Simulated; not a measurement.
# Neighbours in C, shell by shell

C (space group Fmmm, No. 69), a = 2.459 Å, b = 4.258 Å and c = 7.390 Å. Cell and atoms were relaxed with PBEsol.

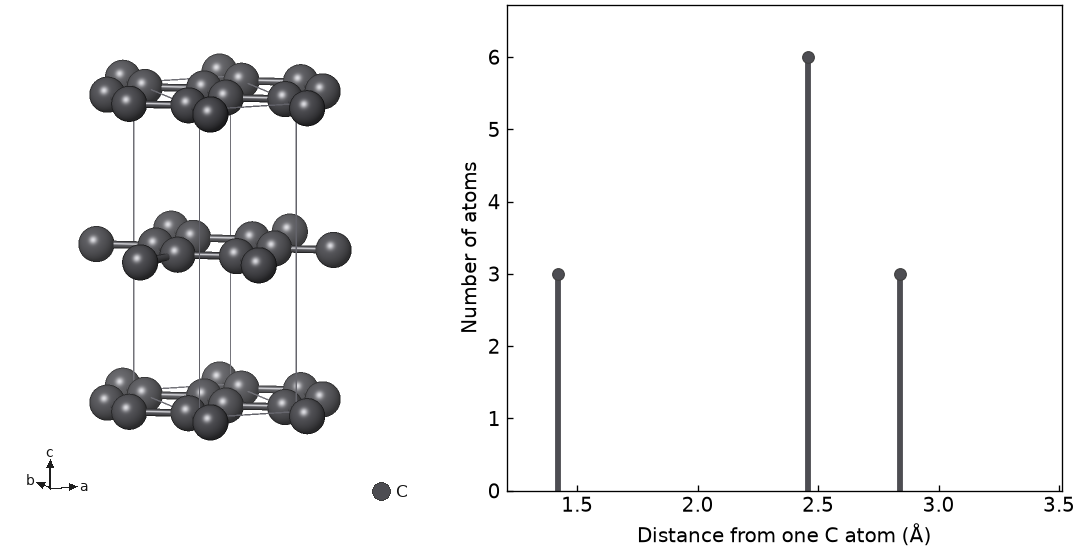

Counting outward from one C, the atoms come in shells: 3 C at 1.42 Å, 6 C at 2.46 Å and 3 C at 2.84 Å. A pair distribution function has its peaks at these distances, each broadened by the atoms' motion.

| distance (Å) | element | atoms |
| --- | --- | --- |
| 1.420 | C | 3 |
| 2.459 | C | 6 |
| 2.839 | C | 3 |

Whether C takes this structure at room conditions isn't tested here.

The underlying crystal structure is not the ambient form of C, or its cell was measured under non-ambient conditions.

Run time: 42 s on 4 threads of Intel Xeon Platinum 8488C (Sapphire Rapids), shared host (cell relaxation, PBEsol, C, 2 atoms, k-mesh 24×24×24, cutoff 420 eV).
